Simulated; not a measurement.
## EuAgAs: single-point calculation (part 1 of 2)

EuAgAs (P6₃/mmc, 6 atoms in the cell), computed with DFT r2SCAN, scalar-relativistic, plane waves, PAW, spin-polarised.

The structure derives from an entry of the Crystallography Open Database. Figures and captions count atoms from 1; the log counts them from 0 in places.

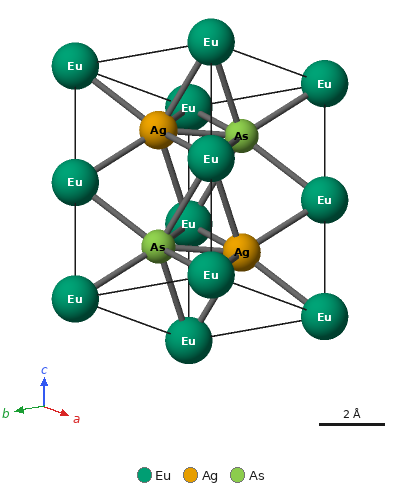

*The structure (ball-and-stick view of the cell of the calculation, seen at an oblique angle). An atom can appear more than once, as a periodic image.*

## Input file
```yaml
crystal:
  lattice:
    - [4.53100356, 0.0, 0.0]
    - [-2.26550178, 3.92396418, 0.0]
    - [0.0, 0.0, 8.13393454]
  atoms:
    - { symbol: Eu, position: [0.0, 0.0, 0.0], spin: 7.0 }
    - { symbol: Eu, position: [0.0, 0.0, 0.5], spin: 7.0 }
    - { symbol: Ag, position: [0.3333333333, 0.6666666667, 0.75] }
    - { symbol: Ag, position: [0.6666666667, 0.3333333333, 0.25] }
    - { symbol: As, position: [0.3333333333, 0.6666666667, 0.25] }
    - { symbol: As, position: [0.6666666667, 0.3333333333, 0.75] }
basis:
  ecutwfc: 500
kpoints:
  mp_grid: { grid: [6, 6, 2] }
hamiltonian:
  xc: r2scan
scf:
  occupations: { method: gaussian, width: 0.1 }
  lower_state_search: "off"
output:
  forces: true
  stress: true
  eigenvalues: true
  populations: true
  hubbard: { sites: [{ species: Eu, l: f }] }
magnetization:
  spin_polarized: true
```

Machine: 8 threads of Arm Neoverse V1, 24 GiB of memory available, shared host.

Launched with:
```bash
dft run input.yaml --threads 8 --pin off --max-ram 14336MiB --backend cpu --events-out ev --progress --plain --runs-dir out
```

## Log
```
Eu: projections on atomic orbitals take those of the free atom [Kr 4d10] 4f7 5s2 5p6 5d0 6s2, of charge +0.00 (hamiltonian.pseudopotentials.projection_atoms); the dataset's partial waves leave at most 1.0e-3 of an orbital's norm unspanned inside its sphere
Engine: dft, aarch64-unknown-linux-gnu
Pseudopotentials: kind: paw
Pseudopotential: Eu, paw, valence charge 17, recommended cutoff 500 eV (meta_gga), Eu.paw
Pseudopotential: Ag, paw, valence charge 19, recommended cutoff 500 eV (meta_gga), Ag.paw
Pseudopotential: As, paw, valence charge 15, recommended cutoff 500 eV (meta_gga), As.paw
Functional definition: r2SCAN
  parameter k0 = 0.174
  parameter k1 = 0.065
  parameter a1 = 4.9479
  exchange = r2scan_x(k0 = k0, k1 = k1, a1 = a1)
  correlation = r2scan_c
Crystal: 6 atoms, lattice volume = 144.617 Å³
Basis set: ecut = 500 eV, 3659 PW (Γ), exchange–correlation on 144×144×240 points (64 copies of the dense FFT grid, shifted against one another)
Bands: 70, of which v1, the nominal top of the filled ones, is band 51 counted from 1 (50 counted from 0)
Symmetry: 24 space group operations
Space group: P63/mmc (ITA 194), of the structure as read, at distance tolerance 5.2e-5 Å
Magnetic group: BNS 194.263 (UNI 1493), of the structure as read, at distance tolerance 5.2e-5 Å
k-points: 14 of 72
Non-local potential: Eu, projectors of the file, l = 0: 3, l = 1: 2, l = 2: 2, l = 3: 3
Non-local potential: Ag, projectors of the file, l = 0: 3, l = 1: 2, l = 2: 2, l = 3: 1
Non-local potential: As, projectors of the file, l = 0: 2, l = 1: 2, l = 2: 3, l = 3: 1
PAW form: soft (Blöchl's): semilocal exchange-correlation on the pseudo side does not see the compensation charge
PAW frozen core: Eu, regenerated for the run's functional (the file was generated under x = pbe(κ = 0.804, μ = 0.2195149727645171), c = pbe(β = 0.06672455060314922))
PAW frozen core: Ag, regenerated for the run's functional (the file was generated under x = pbe(κ = 0.804, μ = 0.2195149727645171), c = pbe(β = 0.06672455060314922))
PAW frozen core: As, regenerated for the run's functional (the file was generated under x = pbe(κ = 0.804, μ = 0.2195149727645171), c = pbe(β = 0.06672455060314922))
PAW one-centre angular grid: Eu, 2702 points (default); XC on 160 Gauss nodes
PAW one-centre angular grid: Ag, 590 points (default); XC on 160 Gauss nodes
PAW one-centre angular grid: As, 590 points (default); XC on 160 Gauss nodes
Initial density: superposition of atomic densities (chi_scale 0.1, normalization cell)
Starting moments: Σ|m| = 14 μB on 2 of 6 sites
Initial wavefunctions: pseudopotential atomic-orbital guess
Functional: x = r2scan, c = r2scan; τ floored in thin density (d = 2e-4 eV/Å³)
SCF iter   1: F=-42495.070801 eV  HF=-42496.322326 eV  |F-HF|=1.25e0  |Δ(HF+E_count)|=         —  Δρ=2.44e-1 (↑2.44e-1 ↓1.84e-1)  dr2=1.19e1  dr2_τ=6.53e-1  dr2_m=5.94e1  M=14.151 μB ∫|m|=14.999 μB  β_m=1.00  ethr=3.10e-3  ⟨swp⟩=5.9  Hψ=6372  notcnv=0  defer=6
preconditioner: auto → Kerker (q_TF=auto, 2.574 Å⁻¹)  [metal: Δε(μ)=0.088 eV  Ē_g=9.807 eV  σ=0.100 eV  W_gap=0.40  n_scr=36 (ndim 8)  ℏωp=24.3 eV  f_vac=0.000  D(μ)=1.08/eV (n_scr^D=2)]
spin=Collinear: Kerker preconditioning applied to the charge; magnetization (m = ρ↑ − ρ↓) channel mixes plain (no charge-response kernel on spin).
SCF iter   2: F=-42500.050352 eV  HF=-42480.601827 eV  |F-HF|=1.94e1  |Δ(HF+E_count)|=    1.57e1  Δρ=5.05e-2 (↑5.05e-2 ↓2.48e-2)  dr2=3.16e0  dr2_τ=1.25e-1  dr2_m=1.51e0  M=14.011 μB ∫|m|=14.615 μB  β_m=1.00  ethr=3.10e-3  ⟨swp⟩=3.5  Hψ=4942  notcnv=0  defer=176  κ⁻¹=1.0e0(r=1)
SCF iter   3: F=-42501.433027 eV  HF=-42486.539057 eV  |F-HF|=1.49e1  |Δ(HF+E_count)|=    5.94e0  Δρ=8.66e-3 (↑8.66e-3 ↓7.32e-3)  dr2=4.76e-1  dr2_τ=7.78e-3  dr2_m=7.91e-3  M=13.999 μB ∫|m|=14.424 μB  β_m=1.00  ethr=3.10e-3  ⟨swp⟩=3.9  Hψ=4381  notcnv=0  defer=181  κ⁻¹=1.2e-2(r=2)
SCF iter   4: F=-42502.153239 eV  HF=-42494.140150 eV  |F-HF|=8.01e0  |Δ(HF+E_count)|=    7.60e0  Δρ=7.29e-3 (↑7.29e-3 ↓5.55e-3)  dr2=2.51e-1  dr2_τ=8.16e-3  dr2_m=6.03e-3  M=14.003 μB ∫|m|=14.447 μB  β_m=1.00  ethr=4.67e-4  ⟨swp⟩=3.2  Hψ=3868  notcnv=0  defer=181  κ⁻¹=1.0e-2(r=3)
SCF iter   5: F=-42502.562009 eV  HF=-42498.948005 eV  |F-HF|=3.61e0  |Δ(HF+E_count)|=    4.81e0  Δρ=4.93e-3 (↑3.77e-3 ↓4.93e-3)  dr2=1.09e-1  dr2_τ=5.31e-3  dr2_m=3.01e-3  M=14.001 μB ∫|m|=14.397 μB  β_m=1.00  ethr=2.46e-4  ⟨swp⟩=3.0  Hψ=3840  notcnv=0  defer=188  κ⁻¹=5.0e-4(r=4)
SCF iter   6: F=-42502.608155 eV  HF=-42500.917074 eV  |F-HF|=1.69e0  |Δ(HF+E_count)|=    1.97e0  Δρ=1.43e-2 (↑1.43e-2 ↓2.31e-3)  dr2=1.79e-1  dr2_τ=2.67e-3  dr2_m=8.38e-2  M=13.981 μB ∫|m|=14.292 μB  β_m=0.30  ethr=1.07e-4  ⟨swp⟩=3.4  Hψ=4251  notcnv=0  defer=200  κ⁻¹=3.5e-5(r=5)
SCF iter   7: F=-42502.847779 eV  HF=-42501.791775 eV  |F-HF|=1.06e0  |Δ(HF+E_count)|=   8.75e-1  Δρ=2.93e-3 (↑1.54e-3 ↓2.93e-3)  dr2=1.98e-2  dr2_τ=2.02e-3  dr2_m=2.62e-3  M=14.000 μB ∫|m|=14.359 μB  β_m=1.00  ethr=1.07e-4  ⟨swp⟩=2.6  Hψ=3618  notcnv=0  defer=210  κ⁻¹=3.4e-5(r=6)
SCF iter   8: F=-42502.864362 eV  HF=-42502.477338 eV  |F-HF|=3.87e-1  |Δ(HF+E_count)|=   6.86e-1  Δρ=6.42e-3 (↑6.42e-3 ↓1.32e-3)  dr2=4.06e-2  dr2_τ=8.73e-4  dr2_m=1.93e-2  M=13.992 μB ∫|m|=14.307 μB  β_m=0.30  ethr=1.94e-5  ⟨swp⟩=3.2  Hψ=3871  notcnv=0  defer=213  κ⁻¹=8.7e-6(r=7)
SCF iter   9: F=-42502.934680 eV  HF=-42502.704489 eV  |F-HF|=2.30e-1  |Δ(HF+E_count)|=   2.27e-1  Δρ=1.32e-3 (↑1.17e-3 ↓1.32e-3)  dr2=1.87e-3  dr2_τ=4.35e-4  dr2_m=1.42e-3  M=14.000 μB ∫|m|=14.339 μB  β_m=1.00  ethr=1.94e-5  ⟨swp⟩=2.3  Hψ=3484  notcnv=0  defer=213  κ⁻¹=3.5e-6(r=8)
SCF iter  10: F=-42502.946253 eV  HF=-42502.840361 eV  |F-HF|=1.06e-1  |Δ(HF+E_count)|=   1.36e-1  Δρ=6.52e-4 (↑6.52e-4 ↓6.20e-4)  dr2=6.45e-5  dr2_τ=1.98e-4  dr2_m=5.15e-4  M=13.999 μB ∫|m|=14.338 μB  β_m=1.00  ethr=1.83e-6  ⟨swp⟩=2.7  Hψ=3393  notcnv=0  defer=213  κ⁻¹=4.7e-7(r=8)
SCF iter  11: F=-42502.947133 eV  HF=-42502.901737 eV  |F-HF|=4.54e-2  |Δ(HF+E_count)|=   6.14e-2  Δρ=1.39e-3 (↑1.39e-3 ↓4.58e-4)  dr2=4.43e-3  dr2_τ=6.99e-5  dr2_m=3.90e-4  M=14.000 μB ∫|m|=14.348 μB  β_m=1.00  ethr=6.32e-8  ⟨swp⟩=3.2  Hψ=4289  notcnv=0  defer=213  κ⁻¹=1.5e-6(r=8)
SCF iter  12: F=-42502.952386 eV  HF=-42502.930507 eV  |F-HF|=2.19e-2  |Δ(HF+E_count)|=   2.88e-2  Δρ=4.66e-4 (↑4.66e-4 ↓3.57e-4)  dr2=7.42e-4  dr2_τ=3.78e-5  dr2_m=6.63e-5  M=14.000 μB ∫|m|=14.339 μB  β_m=1.00  ethr=6.32e-8  ⟨swp⟩=3.0  Hψ=4029  notcnv=0  defer=213  κ⁻¹=9.1e-7(r=8)
SCF iter  13: F=-42502.953701 eV  HF=-42502.943506 eV  |F-HF|=1.02e-2  |Δ(HF+E_count)|=   1.30e-2  Δρ=5.92e-4 (↑5.92e-4 ↓1.78e-4)  dr2=2.26e-4  dr2_τ=1.57e-5  dr2_m=1.89e-4  M=13.999 μB ∫|m|=14.333 μB  β_m=1.20  ethr=6.32e-8  ⟨swp⟩=3.0  Hψ=3686  notcnv=0  defer=213
Mixer restart at iter 13: flushing history
spin-set hold released at iteration 13 (site moments contracting): the magnetisation degrees of freedom join the quasi-Newton model from the next iteration; the mixer history was flushed
SCF iter  14: F=-42502.954451 eV  HF=-42502.950521 eV  |F-HF|=3.93e-3  |Δ(HF+E_count)|=   7.02e-3  Δρ=1.26e-4 (↑1.26e-4 ↓1.22e-4)  dr2=3.79e-6  dr2_τ=1.48e-5  dr2_m=1.93e-5  M=13.999 μB ∫|m|=14.337 μB  β_m=1.20  ethr=6.32e-8  ⟨swp⟩=3.0  Hψ=3293  notcnv=0  defer=213  κ⁻¹=1.0e0(r=1)
SCF iter  15: F=-42502.954548 eV  HF=-42502.951996 eV  |F-HF|=2.55e-3  |Δ(HF+E_count)|=   1.47e-3  Δρ=7.39e-5 (↑7.39e-5 ↓4.77e-5)  dr2=3.23e-6  dr2_τ=1.45e-6  dr2_m=4.20e-6  M=13.999 μB ∫|m|=14.336 μB  β_m=1.20  ethr=3.71e-9  ⟨swp⟩=3.0  Hψ=3225  notcnv=0  defer=213  κ⁻¹=3.4e-2(r=2)
SCF iter  16: F=-42502.954650 eV  HF=-42502.953643 eV  |F-HF|=1.01e-3  |Δ(HF+E_count)|=   1.65e-3  Δρ=8.41e-5 (↑8.41e-5 ↓4.16e-5)  dr2=3.74e-6  dr2_τ=7.20e-7  dr2_m=4.78e-6  M=13.999 μB ∫|m|=14.336 μB  β_m=1.20  ethr=3.17e-9  ⟨swp⟩=3.0  Hψ=3509  notcnv=0  defer=213  κ⁻¹=8.5e-4(r=3)
SCF iter  17: F=-42502.954713 eV  HF=-42502.954659 eV  |F-HF|=5.47e-5  |Δ(HF+E_count)|=   1.02e-3  Δρ=3.65e-5 (↑3.65e-5 ↓1.14e-5)  dr2=2.96e-6  dr2_τ=4.60e-8  dr2_m=2.60e-7  M=13.999 μB ∫|m|=14.335 μB  β_m=1.20  ethr=3.17e-9  ⟨swp⟩=3.1  Hψ=3962  notcnv=0  defer=213  κ⁻¹=1.0e-4(r=4)
SCF iter  18: F=-42502.954718 eV  HF=-42502.954721 eV  |F-HF|=2.63e-6  |Δ(HF+E_count)|=   6.24e-5  Δρ=3.27e-5 (↑3.27e-5 ↓7.42e-6)  dr2=2.10e-6  dr2_τ=7.90e-9  dr2_m=2.47e-7  M=13.999 μB ∫|m|=14.335 μB  β_m=1.20  ethr=2.90e-9  ⟨swp⟩=2.5  Hψ=2820  notcnv=0  defer=213  κ⁻¹=2.0e-5(r=5)
SCF iter  19: F=-42502.954715 eV  HF=-42502.954654 eV  |F-HF|=6.10e-5  |Δ(HF+E_count)|=   6.67e-5  Δρ=1.04e-5 (↑7.49e-6 ↓1.04e-5)  dr2=9.50e-8  dr2_τ=3.55e-8  dr2_m=8.86e-8  M=13.999 μB ∫|m|=14.336 μB  β_m=1.20  ethr=9.80e-11  ⟨swp⟩=12.1  Hψ=11576  notcnv=0  κ⁻¹=4.2e-6(r=6)
SCF iter  20: F=-42502.954720 eV  HF=-42502.954718 eV  |F-HF|=1.87e-6  |Δ(HF+E_count)|=   6.32e-5  Δρ=4.19e-6 (↑2.36e-6 ↓4.19e-6)  dr2=5.75e-8  dr2_τ=1.81e-9  dr2_m=5.60e-9  M=13.999 μB ∫|m|=14.335 μB  β_m=1.20  ethr=9.31e-11  ⟨swp⟩=7.1  Hψ=8683  notcnv=0  κ⁻¹=4.1e-6(r=7)
SCF iter  21: F=-42502.954720 eV  HF=-42502.954720 eV  |F-HF|=9.39e-8  |Δ(HF+E_count)|=   2.10e-6  Δρ=9.15e-6 (↑9.15e-6 ↓1.21e-6)  dr2=1.09e-7  dr2_τ=1.42e-10  dr2_m=2.35e-8  M=13.999 μB ∫|m|=14.335 μB  β_m=1.20  ethr=5.64e-11  ⟨swp⟩=5.1  Hψ=6953  notcnv=0  κ⁻¹=2.6e-6(r=8)
SCF iter  22: F=-42502.954720 eV  HF=-42502.954720 eV  |F-HF|=2.44e-8  |Δ(HF+E_count)|=   5.70e-8  Δρ=5.99e-6 (↑5.99e-6 ↓8.91e-7)  dr2=5.42e-8  dr2_τ=1.36e-10  dr2_m=1.18e-8  M=13.999 μB ∫|m|=14.335 μB  ethr=5.64e-11  ⟨swp⟩=2.4  Hψ=5486  notcnv=0
SCF 1 converged in 22 iterations: F = -42502.954720 eV  dr2 = 5.42e-8
  greatest PAW one-centre occupation: 1.000 electrons in one spin orbital (limit 2), on the Ag atom at site 3 (counted from 0), in its partial waves of l = 1
```

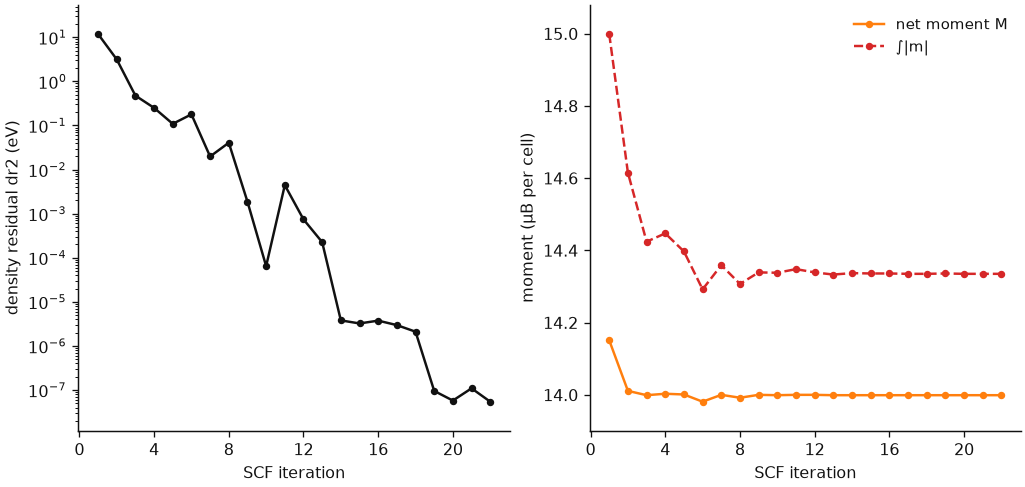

*Convergence of the self-consistent field: density residual dr2 and magnetic moment against the SCF iteration.*

The residual falls unevenly and jumps up by a factor of two or more 2 times on the way down. The net moment goes from 14.2 to 14.0 μB per cell.

The r2SCAN single point behind this (6 atoms in its input) needed 15 s of wall time on 8 threads of Arm Neoverse V1. The machine was shared with other jobs. The program was a development build.
